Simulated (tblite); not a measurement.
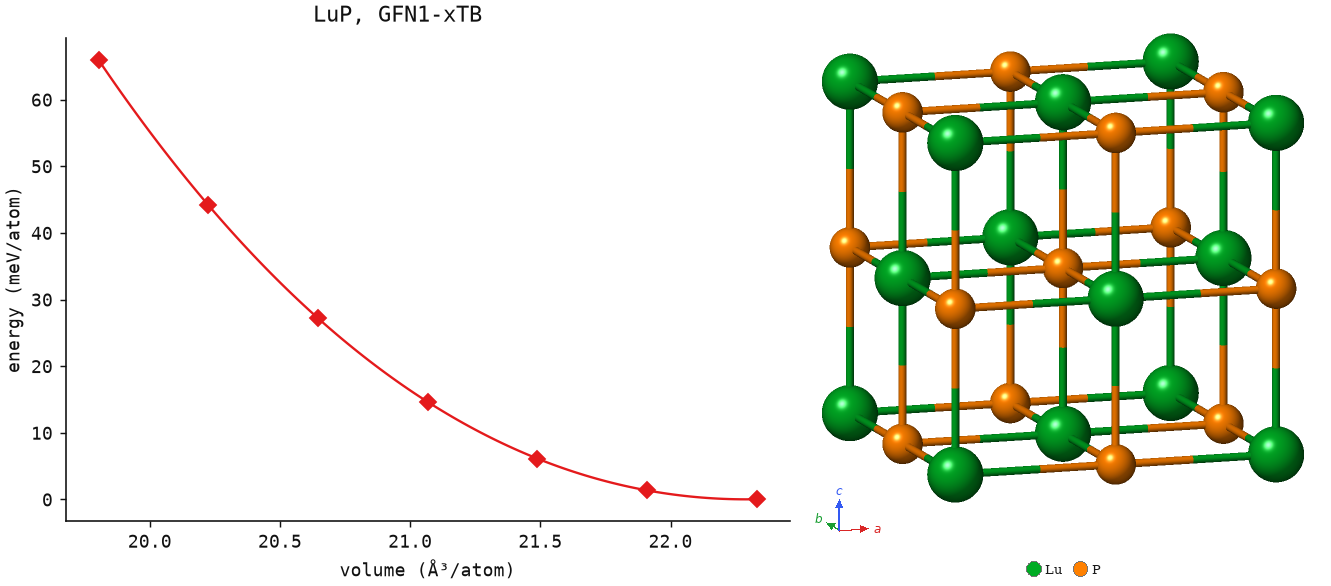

Energy against volume for LuP, space group Fm-3m (No. 225). The conventional cell is drawn beside the plot.

A third-order Birch–Murnaghan fit gives V0 = 22.29 Å³/atom, B0 = 64.2 GPa and B′ = 3.3. The energy falls from 66.00 meV/atom at volume 19.80 Å³/atom to 0.02 meV/atom at 22.33 Å³/atom.

Calculation (tblite 0.8.0): tight-binding or semiempirical theory, no spin polarisation; energies at scaled volumes of the given cell, shape and fractions fixed, counted from the fit's minimum, third-order Birch-Murnaghan fit. Level: GFN1-xTB.

k mesh 1×1×1; occupations Fermi–Dirac; smearing width 0.05 eV; potentials the method's own minimal valence basis; program settings supercell 4,4,4.

Cell as given: a = 3.906 Å, b = 3.906 Å, c = 3.906 Å, α = 60.00°, β = 60.00°, γ = 60.00°; 2 atoms.

Keep in mind: the fit and the printed pressures don't fully agree, or the minimum lies near the end of the range; gamma point supercell.

Time and hardware: 8 timed runs behind this took 67 s to 8.5 min of wall time each (median 74 s), on one thread of Arm Neoverse V1. The hosts were shared with other jobs.
